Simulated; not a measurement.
Consider ZrNi.

```yaml
crystal:
  lattice:
    - [3.22847, 0.00000, 0.00000]
    - [0.00000, 9.79060, 0.00000]
    - [0.00000, 0.00000, 3.97653]
  atoms:
    - { symbol: Zr, position: [0.00000, 0.36129, 0.25000] }
    - { symbol: Zr, position: [0.50000, 0.86129, 0.25000] }
    - { symbol: Zr, position: [0.00000, 0.63871, 0.75000] }
    - { symbol: Zr, position: [0.50000, 0.13871, 0.75000] }
    - { symbol: Ni, position: [0.00000, 0.08302, 0.25000] }
    - { symbol: Ni, position: [0.50000, 0.58302, 0.25000] }
    - { symbol: Ni, position: [0.00000, 0.91698, 0.75000] }
    - { symbol: Ni, position: [0.50000, 0.41698, 0.75000] }
```

Space group Cmcm; computed without spin polarisation.

Method: DFT LDA, scalar-relativistic, plane waves, PAW.

Predict the valence pseudo-density and electron localisation function between the atoms.

Zr–Ni (2.72 Å): the density is about 0.3 e/Å³ at the midpoint; the ELF is about 0.30 at the midpoint (no localised pair shows between them).

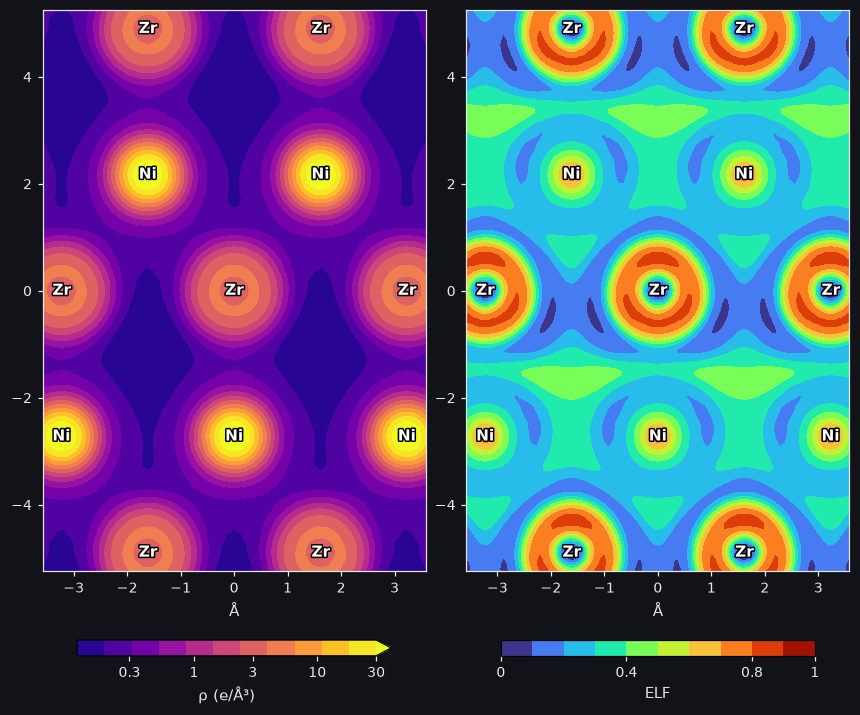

Computed valence pseudo-density and electron localisation function on the (001) plane of the conventional cell, in this order. 

Core electrons are frozen (PAW), and the valence fields are smoothed inside the atomic spheres.

Cost: the LDA cell relaxation behind this (4 atoms in its input) took 7.5 min of wall time on one thread of Intel Xeon Platinum 8375C (Ice Lake), with a peak memory of 1.1 GiB. The command was `dft run input.yaml --threads 1 --pin off --max-ram 3072MiB --backend cpu --events-out ev --progress --plain --runs-dir out`. The host was shared, and the program was a development build.
